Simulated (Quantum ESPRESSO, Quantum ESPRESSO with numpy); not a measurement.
## CdS (Greenockite): gap against V/V0, fitted and tested on a withheld row

The database entry behind the starting cell differs from later determinations by our own check (about 0.35 % long), so it need not match the best structure at ambient conditions.

System: CdS (Greenockite), 2 Cd and 2 S in the cell, space group P6_3mc. Cell as run: a = 4.128, b = 4.128, c = 6.714 Å, angles 90.0, 90.0, 120.0°, 4 atoms. From the study “CdS (Greenockite): band edges against volume”.

Method: DFT PBEsol, scalar-relativistic, plane waves, GBRV ultrasoft pseudopotentials (Quantum ESPRESSO 7.5). Settings shared by all rows: cutoff 40 Ry, 6×6×4 k-mesh. A parabola through the 5 volumes nearest rest with the conduction minimum at Γ gives dE_g/dlnV = -2.13 eV at V/V0 = 1, and the pressures give a bulk modulus of 62 GPa there, so the gap moves by 34 meV/GPa. Semilocal functionals usually give gaps that are too small, and light masses that are too light along with them. Spin–orbit coupling is left out, which can shift and split bands of the heavier elements.

Computed values, one withheld:

```tsv
V/V0	gap (eV)
0.88	1.3027
0.91	1.2437
0.94	1.1821
0.96	1.1418
0.98	1.0989
1	1.0562
1.02	?
1.04	0.9717
1.06	0.9300
```

Fit the rows given and predict the gap at V/V0 = 1.02.

**Law.** While the same band edges bound the gap, it moves smoothly with the deformation; a parabola in u = ln(V/0.98) holds the slope and its change. In symbols, E_g = c0 + c1 u + c2 u², with gap in eV.

**Fit.** Least squares on 8 rows gives c0 = 1.09916, c1 = -2.05097 and c2 = -1.44634.

```tsv
V/V0	u	computed	fit	computed − fit
0.88	-0.10763	1.3027	1.30315	-0.00045
0.91	-0.074108	1.2437	1.24321	0.00049
0.94	-0.041673	1.1821	1.18212	-0.00002
0.96	-0.020619	1.1418	1.14083	0.00097
0.98	0	1.0989	1.09916	-0.00026
1	0.020203	1.0562	1.05713	-0.00093
1.04	0.059423	0.9717	0.97218	-0.00048
1.06	0.078472	0.9300	0.92931	0.00069
```

The slope at u = 0 is -2.05 eV per unit of ln V, the volume deformation potential of the gap.

**Prediction.** At V/V0 = 1.02, u = 0.040005, so the law predicts 1.01480 eV. The computed value is 1.0138 eV, 0.00100 below the prediction (0.1 % of it). The row lies between fitted rows, so this is an interpolation. The miss is 1.6 times the rms residual of the fit, 0.00061.

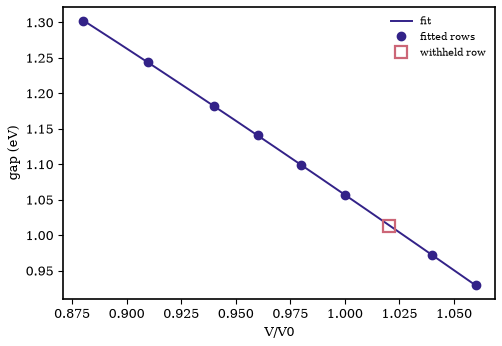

The rows, the fitted law and the withheld row.

Wall times in the study that this comes from, which may hold more runs than are used here (Quantum ESPRESSO's pw.x, PBEsol, CdS, 4 atoms, cutoff 40 Ry), all on 4 MPI ranks of Arm Neoverse N1, shared host:

| run | k-mesh | dense mesh | runs | wall time |
| --- | --- | --- | --- | --- |
| SCF | 6×6×4 | – | 2 | 14 to 21 s each |
| cell relaxation | 6×6×4 | – | 10 | 39 s to 2.6 min each |
| states at fixed density | 12×12×6 | 12×12×6 | 8 | 41 to 59 s each |
| bands at fixed density | – | – | 18 | 41 to 70 s each |
| states at fixed density | 12×12×8 | 12×12×8 | 1 | 49 s |

Each time is that of one step. Some steps read the files of earlier runs, which need not all be listed here.

[Launcher and loader lines and one remark on files are left out of these logs.]

[Logs are printed without paths, hosts, clocks, repeated set-up lines and the standing remarks that a program may print on its own settings, such as how far it seeks lower states.]

[Hosts, paths, dates, database ids (printed as entryN), source tags and the programs' standing remarks are cut or masked in the printed files.]
